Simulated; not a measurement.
# CaZnF4 (I4_1/a):H_i (+1), local modes and isotope shifts

Which modes are local to H_i in CaZnF4 (I4_1/a), and how do they shift with mass?

Method: plane-wave PAW DFT, PBEsol; finite-displacement force constants among the atoms nearest to a defect, the others at rest.

### Step 1. The structure

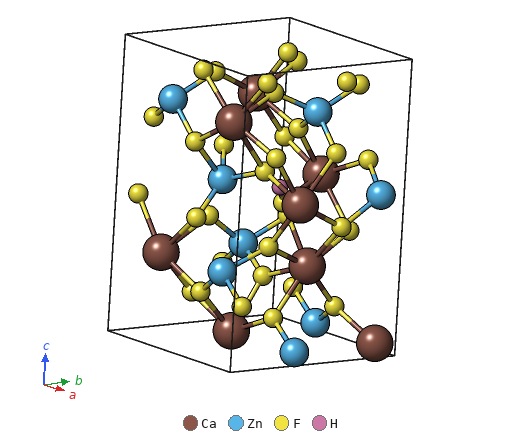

Start, viewed slightly off an axis; calcium brown, zinc blue, fluorine yellow, hydrogen pink. Bonds to atoms that aren't drawn are left out. Some periodic images of atoms are drawn too.

The cell holds 49 atoms: 8 Ca, 8 Zn, 32 F and 1 H. Its edges and angles: a = 7.427 Å, b = 7.427 Å, c = 10.989 Å, α = 90.0°, β = 90.0°, γ = 90.0°. It derives from CaZnF4 (space group I4_1/a). Nearest the centre at fractional (0.520, 0.610, 0.455): F24 at 0.89 Å, H49 at 1.12 Å, Zn16 at 1.52 Å, F35 at 1.96 Å, F42 at 2.44 Å, F46 at 2.45 Å, F25 at 2.72 Å, F39 at 2.79 Å. The cell carries charge +1.

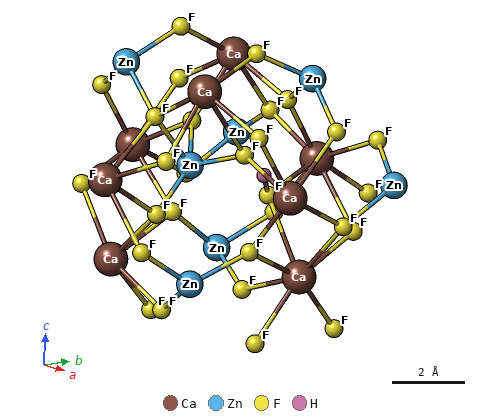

The atoms within 5 Å of the centre.

The cell's shortest repeat is 7.4 Å.

### Step 2. Vibrational modes, charge +1

Forces under small displacements give the force constants. A mode that lives on the defect needs only the atoms around it, at up to six displacements each.

The 14 atoms nearest to the defect's light atom are displaced in turn, the others stay at rest.

Contents of phon.qp1.n14/input.yaml:

```yaml
crystal:
  lattice:
    - [5.25148968, 5.25148968, 0.0]
    - [-5.25148968, 5.25148968, 0.0]
    - [0.0, 0.0, 10.98949675]
  atoms:
    - { symbol: Ca, position: [0.25018018819, 0.2309092813, 0.2454544936] }
    - { symbol: Ca, position: [0.24285727929, 0.76246940612, 0.75220653286] }
    - { symbol: Ca, position: [0.74407844338, 0.25270102708, 0.75260325023] }
    - { symbol: Ca, position: [0.75990818585, 0.74100682898, 0.24168240605] }
    - { symbol: Ca, position: [-0.00451102639, 0.00221378725, -0.00010475587] }
    - { symbol: Ca, position: [-0.00179364867, 0.4951187199, 0.49526315274] }
    - { symbol: Ca, position: [0.49747925284, -0.00735118819, 0.50132335521] }
    - { symbol: Ca, position: [0.49644470355, 0.50134152041, -0.0001712705] }
    - { symbol: Zn, position: [0.23545373497, 0.26018008988, 0.75877846257] }
    - { symbol: Zn, position: [0.24689478071, 0.73243529226, 0.24717914632] }
    - { symbol: Zn, position: [0.74401652071, 0.23628200378, 0.24874671109] }
    - { symbol: Zn, position: [0.74946055135, 0.7577998105, 0.75930376792] }
    - { symbol: Zn, position: [-0.00770811853, -0.0108921928, 0.50040163561] }
    - { symbol: Zn, position: [0.00571768522, 0.50623690151, -0.00178775079] }
    - { symbol: Zn, position: [0.50115013967, 0.0081362618, -0.00070496496] }
    - { symbol: Zn, position: [0.43565453313, 0.43921579751, 0.50571989648] }
    - { symbol: F, position: [0.44935827545, 0.2480110321, 0.64587062653] }
    - { symbol: F, position: [0.47686046172, 0.68901888831, 0.17220016347] }
    - { symbol: F, position: [0.97006885114, 0.19541157587, 0.16461690189] }
    - { symbol: F, position: [0.95225460496, 0.73155172196, 0.64956817994] }
    - { symbol: F, position: [0.06383035304, 0.21288459389, 0.41847291013] }
    - { symbol: F, position: [0.01402970924, 0.72425545327, 0.90032770964] }
    - { symbol: F, position: [0.51583436577, 0.2224093745, 0.89866714831] }
    - { symbol: F, position: [0.58317387817, 0.70595618759, 0.43338515505] }
    - { symbol: F, position: [0.48290041024, 0.25695324985, 0.39391001981] }
    - { symbol: F, position: [0.44970884101, 0.78309371131, 0.91663581197] }
    - { symbol: F, position: [0.95419499902, 0.28436347915, 0.9114937587] }
    - { symbol: F, position: [0.97677662258, 0.77160271269, 0.40214765104] }
    - { symbol: F, position: [0.01821474553, 0.31491251241, 0.66535386881] }
    - { symbol: F, position: [0.03536513423, 0.77324241292, 0.15189763624] }
    - { symbol: F, position: [0.53147196386, 0.27143591513, 0.14984569471] }
    - { symbol: F, position: [0.52809182392, 0.81383002831, 0.67009765462] }
    - { symbol: F, position: [0.21715302488, 0.45886393676, 0.09567835467] }
    - { symbol: F, position: [0.21750406291, 0.97000156377, 0.59000581051] }
    - { symbol: F, position: [0.69441628454, 0.49778862136, 0.56529996928] }
    - { symbol: F, position: [0.71789895899, 0.95352604808, 0.08854271041] }
    - { symbol: F, position: [0.27213089383, 0.48178314193, 0.84480177685] }
    - { symbol: F, position: [0.30855197381, 0.94789930611, 0.33691692121] }
    - { symbol: F, position: [0.80900240089, 0.46008056789, 0.32914159489] }
    - { symbol: F, position: [0.77745261096, 0.98280905825, 0.84353156049] }
    - { symbol: F, position: [0.19678880298, 0.0359830948, 0.8374976445] }
    - { symbol: F, position: [0.24367585427, 0.5156199221, 0.35290981785] }
    - { symbol: F, position: [0.72337360972, 0.01380100035, 0.34081821999] }
    - { symbol: F, position: [0.69043445956, 0.52910126606, 0.82879925613] }
    - { symbol: F, position: [0.27624439798, 0.03041385858, 0.08709952768] }
    - { symbol: F, position: [0.26318783281, 0.56661128887, 0.59177723034] }
    - { symbol: F, position: [0.77419692817, 0.06553359586, 0.5841740593] }
    - { symbol: F, position: [0.77803978139, 0.53680153856, 0.08075510428] }
    - { symbol: H, position: [0.65494568599, 0.62619586531, 0.49933103231] }
  host:
    repeats: [1, 1, 1]
    atoms:
      - { symbol: Ca, position: [0.25, 0.25, 0.25] }
      - { symbol: Ca, position: [0.25, 0.75, 0.75] }
      # ... 46 more atoms of the perfect host
total_charge: 1
basis:
  ecutwfc: 420
  xc_grid: 2
hamiltonian:
  xc: pbesol
kpoints:
  mp_grid: { grid: [1, 1, 1] }
scf:
  occupations: { method: fermi_dirac, width: 0.01 }
  max_iter: 60
output: {}
checkpoint:
  read: "../qp1.relax_smeared.run"
  write: "../phon.qp1.n14.run"
  compress: false
  write_wavefunctions: false
  write_every: 100000
phonons:
  supercell: [1, 1, 1]
  displaced_sites: [3, 5, 6, 11, 15, 19, 23, 24, 27, 31, 34, 38, 45, 48]
```

Run with:

```bash
$ dft run input.yaml --threads 4 --pin off --max-ram 7536MiB --backend cpu --events-out ev --progress --plain --runs-dir out
```

Numbers of over 12 decimals in the logs are rounded to 6 here.

The program printed:

```text
[... repeated set-up lines and file paths are left out, and long positions are rounded to six places ...]
Engine: dft, x86_64-unknown-linux-gnu
Pseudopotentials: kind: paw
Pseudopotential: Ca, paw, valence charge 10, recommended cutoff 420 eV (normal), Ca.paw
Pseudopotential: Zn, paw, valence charge 12, recommended cutoff 420 eV (normal), Zn.paw
Pseudopotential: F, paw, valence charge 7, recommended cutoff 420 eV (normal), F.paw
Pseudopotential: H, paw, valence charge 1, recommended cutoff 420 eV (normal), H.paw
Functional definition: PBEsol
  exchange = pbesol_x
  correlation = pbesol_c
Crystal: 49 atoms, lattice volume = 606.140 Å³
Basis set: ecut = 420 eV, 11893 PW (Γ), exchange–correlation on 100×100×150 points (8 copies of the dense FFT grid, shifted against one another)
Bands: 249, of which v1, the nominal top of the filled ones, is band 200 counted from 1 (199 counted from 0)
Symmetry: 1 space group operations
k-points: 1
Non-local potential: Ca, projectors of the file, l = 0: 3, l = 1: 2, l = 2: 2
Non-local potential: Zn, projectors of the file, l = 0: 2, l = 1: 2, l = 2: 3, l = 3: 1
Non-local potential: F, projectors of the file, l = 0: 2, l = 1: 2, l = 2: 1
Non-local potential: H, projectors of the file, l = 0: 2, l = 1: 1
PAW form: soft (Blöchl's): semilocal exchange-correlation on the pseudo side does not see the compensation charge
PAW frozen core: Ca, regenerated for the run's functional, and the local potential with it (the file was generated under x = pbe(κ = 0.804, μ = 0.219515), c = pbe(β = 0.066725))
PAW frozen core: Zn, regenerated for the run's functional, and the local potential with it (the file was generated under x = pbe(κ = 0.804, μ = 0.219515), c = pbe(β = 0.066725))
PAW frozen core: F, regenerated for the run's functional, and the local potential with it (the file was generated under x = pbe(κ = 0.804, μ = 0.219515), c = pbe(β = 0.066725))
PAW one-centre angular grid: Ca, 110 points (default); XC on 64 Gauss nodes
PAW one-centre angular grid: Zn, 590 points (default); XC on 64 Gauss nodes
PAW one-centre angular grid: F, 110 points (default); XC on 64 Gauss nodes
PAW one-centre angular grid: H, 110 points (default); XC on 64 Gauss nodes
Initial density: read from a saved state, or passed on in memory by an earlier SCF of this step, an earlier step, the calling program or the single point that the run made first
Stability of the state it starts from, as read at its close in the unpolarized treatment: not read negative (Ritz values of 1 − χ₀K, real part plus size of imaginary part, from 1.0 to 1.5, by its mixing steps under no symmetry)
Initial wavefunctions: those read from a saved state, or passed on in memory by an earlier step or the calling program
Functional: x = pbesol(κ = 0.804, μ = 0.123457), c = pbesol(β = 0.046)
iter 1 solved again at ethr=1.43e-11 eV; its pass at ethr=3.10e-3 eV (dr2=5.73e-8 eV) is discarded
SCF iter   1: F=—  HF=-66292.598922 eV  |F-HF|=—  |Δ(HF+E_count)|=         —  Δρ=3.29e-6  dr2=5.74e-8  ethr=1.43e-11  ⟨swp⟩=1.0  Hψ=694  notcnv=0
preconditioner: auto → Resta (q_TF=auto, 2.546 Å⁻¹)  ε∞=4.3  [insulator: Δε(μ)=5.019 eV  Ē_g=16.288 eV  σ=0.010 eV  W_gap=1.00  n_scr=156 (ndim 8)  ℏωp=29.6 eV  f_vac=0.094  D(μ)=0.00/eV (n_scr^D=0)  ε∞_Penn≈4.3]
SCF iter   2: F=—  HF=-66292.598922 eV  |F-HF|=—  |Δ(HF+E_count)|=   1.25e-8  Δρ=1.42e-6  dr2=1.82e-8  ethr=1.43e-11  ⟨swp⟩=2.0  Hψ=385  notcnv=0
SCF iter   3: F=—  HF=-66292.598922 eV  |F-HF|=—  |Δ(HF+E_count)|=  3.06e-10  Δρ=8.83e-7  dr2=9.30e-9  ethr=4.54e-12  ⟨swp⟩=2.0  Hψ=378  notcnv=0
SCF iter   4: F=—  HF=-66292.598922 eV  |F-HF|=—  |Δ(HF+E_count)|=   2.53e-9  Δρ=5.56e-7  dr2=2.06e-9  ethr=2.32e-12  ⟨swp⟩=3.0  Hψ=530  notcnv=0
SCF iter   5: F=—  HF=-66292.598922 eV  |F-HF|=—  |Δ(HF+E_count)|=  1.02e-10  Δρ=1.05e-7  dr2=9.50e-11  ethr=1.00e-12  ⟨swp⟩=2.0  Hψ=376  notcnv=0
[...]
SCF 10 converged in 10 iterations: F = -66292.598912 eV  dr2 = 5.38e-12
[...]
SCF 11 converged in 7 iterations: F = -66292.598883 eV  dr2 = 1.47e-12
[...]
SCF 12 converged in 10 iterations: F = -66292.598879 eV  dr2 = 4.80e-12
[...]
SCF 13 converged in 7 iterations: F = -66292.598891 eV  dr2 = 1.52e-12
[...]
SCF 14 converged in 9 iterations: F = -66292.598895 eV  dr2 = 2.86e-12
[...]
SCF 81 converged in 7 iterations: F = -66292.598894 eV  dr2 = 2.08e-12
[...]
SCF 82 converged in 10 iterations: F = -66292.598898 eV  dr2 = 2.15e-12
[...]
SCF 83 converged in 7 iterations: F = -66292.598897 eV  dr2 = 1.92e-12
[...]
SCF 84 converged in 10 iterations: F = -66292.598889 eV  dr2 = 2.83e-12
[...]
SCF 85 converged in 7 iterations: F = -66292.598901 eV  dr2 = 3.55e-12
SCF converged after 6 iterations
Free energy (F): -66292.598922 eV
Harris-Foulkes:  -66292.598922 eV  (|F-HF|=2.91e-11)
Internal energy: -66292.598922 eV  (E = F + TS)
E sigma→0 (E₀):  -66292.598922 eV
Fermi energy:    5.803850 eV
--- Per-component energies (eV) ---
  E_band       = -1956.129549
  E_kinetic    = 9877.888809
  E_local      = -37563.999199  (includes V_loc(G=0)·N_el)
  E_nonlocal   = 7874.420027
  E_hartree    = 14389.095966
  E_xc         = -4679.598246
  E_vxc        = -5018.041567  (∫ρ·V_xc dr)
  E_paw        = -27284.466284  (= ΣΔE_a)
  E_vpaw       = -5904.650901  (= ΣTr[D̂ρ^β])
  E_aug_tail   = 0.061375  (compensation charges beyond the density's cutoff)
  E_ewald      = -28914.688727
  E_core_change = 8.687358  (= ΣΔE_core)
  E_smearing   = -0.000000  (= −TS)
  E_closure    = 0.000000  (closes the sum)
  E_deformation_potential = 13.648480  (in the stress; not in F)
  Σ components = -66292.598922   (vs F -66292.598922, Δ=0.00e0)
--- Forces (eV/Å), atoms counted from 1 ---
  atom   1  Ca     0.00088360     0.00065087    -0.00073061
  atom   2  Ca    -0.00061908     0.00197937    -0.00053651
  [... 4 atoms left out ...]
  atom   7  Ca     0.00022204    -0.00002767    -0.00162515
  [... 8 atoms left out ...]
  atom  16  Zn     0.00114604     0.00592295    -0.00237721
  [... 7 atoms left out ...]
  atom  24  F     -0.00299262    -0.00237920    -0.00120771
  atom  25  F      0.00099328    -0.00129218    -0.00342761
  [... 6 atoms left out ...]
  atom  32  F     -0.00000060     0.00036492     0.00103597
  [... 2 atoms left out ...]
  atom  35  F      0.00179196     0.00460138     0.00110912
  [... 3 atoms left out ...]
  atom  39  F      0.00119023    -0.00144577    -0.00070376
  [... 2 atoms left out ...]
  atom  42  F     -0.00176591    -0.00000121     0.00105540
  [... 3 atoms left out ...]
  atom  46  F     -0.00541572    -0.00223289     0.00135912
  [... 2 atoms left out ...]
  atom  49  H      0.00300571    -0.00590120     0.00191219
  max |Σ_I F_I| component: 3.21e-6 eV/Å
--- Band table (eV) ---
  k-point 0: bands = ["-32.8798", "-32.8621", "-32.8407", "-32.6966", [... 241 left out ...] "13.7051", "13.7076", "13.7569", "13.7805"]
--- Phonons: 84 displaced members + reference (amplitude 0.0025 Å, Σ member SCF iterations 699) ---
  symmetry images taken by strict's conditions (phonons.symmetry_images: auto; settled by no image being taken that strict refuses)
  force constants formed among 14 of 49 sites (Ca 3, Ca 5, Ca 6, Zn 11, Zn 15, F 19, F 23, F 24, F 27, F 31, F 34, F 38, F 45, H 48); the other 35 at rest. The modes move the named sites alone.
  the frequencies, the zero-point energy and the sums are of the block with the acoustic sum rule laid on its rows. Row sums over every site: 4.5e-4 eV/Å² at the most
  transpose residual: 1.5e-4 eV/Å²
  largest component of a force at the reference: 5.9e-3 eV/Å on a named site, 5.8e-3 eV/Å on a site at rest
  frequencies among the named sites at Γ of the cell (cm⁻¹): 87.30 102.95 118.78 125.62 130.61 137.78 144.25 148.58 159.02 160.69 162.47 169.26 182.81 192.56 196.54 198.94 209.07 215.66 221.21 230.66 236.02 237.65 250.61 252.34 257.45 270.65 278.47 285.36 [...]
  unstable modes among the named sites: 0
  frequencies as built, with no sum rule (cm⁻¹): 87.29 102.94 118.77 125.61 130.61 137.77 144.24 148.57 159.02 160.68 162.47 169.26 182.81 192.55 196.54 198.94 209.06 215.65 221.21 230.65 236.02 237.65 250.61 252.34 257.45 270.65 278.46 285.35 299.46 309.73 [...]
  zero-point energy: 0.869552 eV/cell   skipped modes (ω ≤ 0): 0
  not written: the harmonic force-constant file, the file of eigenvectors (these modes' are written with the force constants), the density of states and the dispersion, which are of every site
```

Elapsed: 3.1 min, on 4 threads of Intel Xeon Platinum 8375C at 2.90GHz (Ice Lake), shared host; peak memory 0.89 GiB; 11 min of CPU time.

Reading the cycles: dr2 is the Hartree energy of the density residual (eV), the measure of convergence; HF is the Harris–Foulkes estimate of the energy, which meets the free energy F at convergence.

Frequencies (cm⁻¹): 87, 103, 119, 126, 131, 138, 144, 149, 159, 161, 162, 169, 183, 193, 197, 199, 209, 216, 221, 231, 236, 238, 251, 252, 257, 271, 278, 285, 299, 310, 318, 327, 371, 404, 412, 423, 481, 551, 570, 1016, 1319, 1864.

The highest modes, neighbours within 0.3 cm⁻¹ together, with the atoms that hold the largest share of the mass-weighted motion:

```csv
mode (cm⁻¹),modes,mostly on,share
1864,1,H49,0.94
1319,1,H49,0.98
1016,1,H49,0.95
570,1,2 F atoms,0.94
551,1,2 F atoms,0.71
481,1,2 F atoms,0.93
423,1,3 F atoms,0.88
412,1,2 F atoms,0.95
404,1,2 F atoms,0.80
371,1,2 F atoms,0.90
327,1,5 F atoms,0.71
318,1,5 F atoms,0.67
```

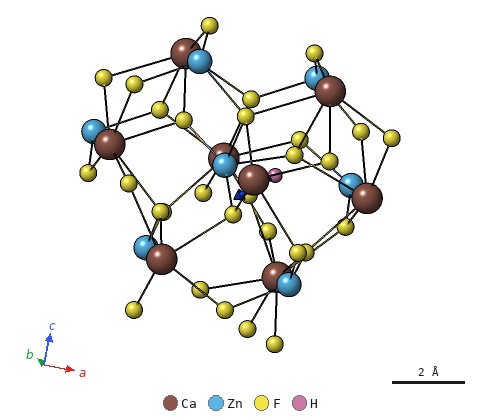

Displacements in the mode at 1864 cm⁻¹; arrows are exaggerated.

The same force constants with one atom's mass changed (harmonic; one of equivalent atoms and modes; a selection: the three modes with most weight on each atom were tried, and rows pass where the shift fits the atom's share). 0.113 u is the muon, whose zero-point motion makes the harmonic value poor.

```
atom  mass (u)  new mass (u)  mode (cm⁻¹)  with the new mass (cm⁻¹)  old over new
 H49     1.008         0.113         1864                      5417         0.344
 H49     1.008         0.113         1319                      3903         0.338
 H49     1.008         0.113         1016                      2966         0.342
 H49     1.008         2.014         1864                      1358         1.372
 H49     1.008         2.014         1319                       941         1.401
 H49     1.008         2.014         1016                       736         1.380
 H49     1.008         3.016         1864                      1144         1.629
 H49     1.008         3.016         1319                       776         1.700
 H49     1.008         3.016         1016                       618         1.644
```

### Step 3. Fewer atoms displaced

How many atoms must move for the mode to settle, and what does each cost?

The input phon.qp1.n1/input.yaml has the atoms of phon.qp1.n14/input.yaml; these sections differ:

```yaml
checkpoint:
  read: "../qp1.relax_smeared.run"
  write: "../phon.qp1.n1.run"
  compress: false
  write_wavefunctions: false
  write_every: 100000
phonons:
  supercell: [1, 1, 1]
  displaced_sites: [48]
```

The program printed:

```text
[...]
Crystal: 49 atoms, lattice volume = 606.140 Å³
Basis set: ecut = 420 eV, 11893 PW (Γ), exchange–correlation on 100×100×150 points (8 copies of the dense FFT grid, shifted against one another)
Bands: 249, of which v1, the nominal top of the filled ones, is band 200 counted from 1 (199 counted from 0)
[... 1 set-up line as in the run before ...]
k-points: 1
[...]
--- Band table (eV) ---
[...]
force constants formed among 1 of 49 sites (H 48); the other 48 at rest. The modes move the named sites alone.
[...]
transpose residual: 1.0e-4 eV/Å²
[...]
frequencies among the named sites at Γ of the cell (cm⁻¹): 992.48 1307.76 1811.10
  unstable modes among the named sites: 0
  frequencies as built, with no sum rule (cm⁻¹): 992.48 1307.75 1811.11
  zero-point energy: 0.254871 eV/cell   skipped modes (ω ≤ 0): 0
[...]
[key lines of the parts left out:]
SCF converged after 6 iterations
Free energy (F): -66292.598922 eV
Fermi energy:    5.803850 eV
```

Elapsed: 17 s, on 4 threads; peak memory 0.83 GiB; 60 s of CPU time.

The three highest modes against the number of displaced atoms:

```
atoms      modes (cm⁻¹)     time
    1   1811, 1308, 992     17 s
    2  1860, 1312, 1005     32 s
    4  1862, 1317, 1014     58 s
    8  1863, 1318, 1015  1.8 min
   14  1864, 1319, 1016  3.1 min
```

### Step 4. Outcome

| Quantity | Value |
| --- | --- |
| atoms displaced | 14 |
| highest modes | 1864, 1319, 1016, 570 cm⁻¹ |
| highest mode lies on | H49, share 0.94 |

**Reading.** The highest mode among the displaced atoms lies at 1864 cm⁻¹, with a share of 0.94 on H49. More than 3 % above the host's highest zone-centre mode (510 cm⁻¹, from a linear-response run of the host's unit cell, which may be at another functional or a lower cutoff, so it is good to some per cent) lie 1864 cm⁻¹ (H49), 1319 cm⁻¹ (H49), 1016 cm⁻¹ (H49), 570 cm⁻¹ (2 F atoms), 551 cm⁻¹ (2 F atoms). A mode above the host's spectrum can't spread into the crystal, and holding atoms can only lower the highest mode, so that one is local unless the host has higher modes off the zone centre. In the relaxed cell the nearest neighbours of H49 are F24 at 1.08 Å, F35 at 1.23 Å and Zn16 at 2.14 Å. Deuterium moves the 1864 cm⁻¹ mode to 1358 cm⁻¹, a ratio of 1.372 against √2 = 1.414 for a hydrogen on a fixed wall. These values are harmonic: anharmonicity lowers a free stretch of hydrogen by some per cent, and for hydrogen in a short hydrogen bond or a bridge it is much larger. The highest mode is within 1 % of its last value from 2 atoms on, at 32 s against 3.1 min. Limits: harmonic modes at zero temperature, the far atoms held, one cell of 49 atoms sampled at the zone centre, and PBEsol's own bond lengths, which move frequencies by a few per cent.

[Logs are printed without paths, hosts, clocks, repeated set-up lines and the standing remarks that a program may print on its own settings, such as how far it seeks lower states.]

[Hosts, paths, dates, database ids (printed as entryN), source tags and the programs' standing remarks are cut or masked in the printed files.]

[For some hosts the program warned that the k-mesh of the response run may be too coarse for force constants and the static dielectric constant; such warnings are not shown here.]
